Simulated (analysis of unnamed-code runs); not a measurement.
# Levels of V_O in a monolayer of MgH₂O₂

An O vacancy (V_O) in a single layer of MgH₂O₂, cut from the P3̄m1 crystal, in a cell of 80 atoms before the defect (PBE). Dots mark filled levels, two electrons each.

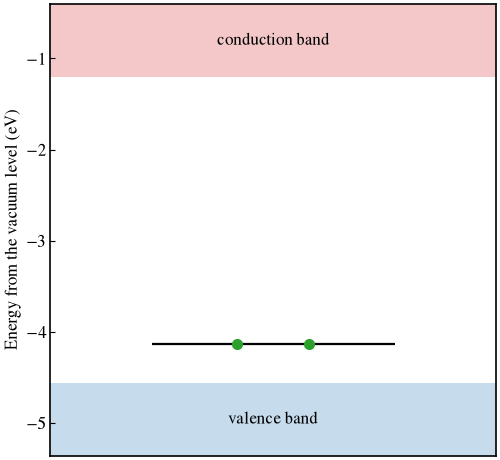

The host's gap runs from 4.56 to 1.20 eV below the vacuum, so it is 3.36 eV wide. PBE makes the gap too small as a rule. More than 0.15 eV from its edges the defect has one filled level, 0.43 eV above the valence edge, and no empty one. The neutral defect costs 3.98 eV if O is exchanged with the pure element, which is one end of the range of conditions. The layer was cut from the bulk crystal; whether it can stand alone isn't tested. These are one-particle levels of the neutral defect at the zone centre; they show where charge could go, not at which Fermi level the charge changes.

Unless a measurement is named, the values are calculated.

Measured cost of this study's runs, whether or not they are used above (cutoff 420 eV), all on 4 threads of Arm Neoverse V1, shared host:

| run | level | formula | atoms | k-mesh | wall time |
| --- | --- | --- | --- | --- | --- |
| cell relaxation | PBE | MgH2O2 | 5 | 12×12×1 | 8.7 s |
| SCF | PBE | MgH2O2 | 80 | 1×1×1 | 9.2 s |
| relaxation of atoms | PBE | MgH2O2 | 80 | 1×1×1 | 56 s |
| SCF and bands | PBE | MgH2O2 | 5 | 4×4×1 | 1.7 s |
| relaxation of atoms | PBE | Mg16H32O31 | 79 | 1×1×1 | 75 s |
| relaxation of atoms | PBE, spin-polarised | Mg16H32O31 | 79 | 1×1×1 | 5.9 min |
| SCF and DOS | PBE | Mg16H32O31 | 79 | 1×1×1 | 60 s |
| SCF | PBE, spin-polarised | Mg16H32O31 | 79 | 1×1×1 | 3 min |
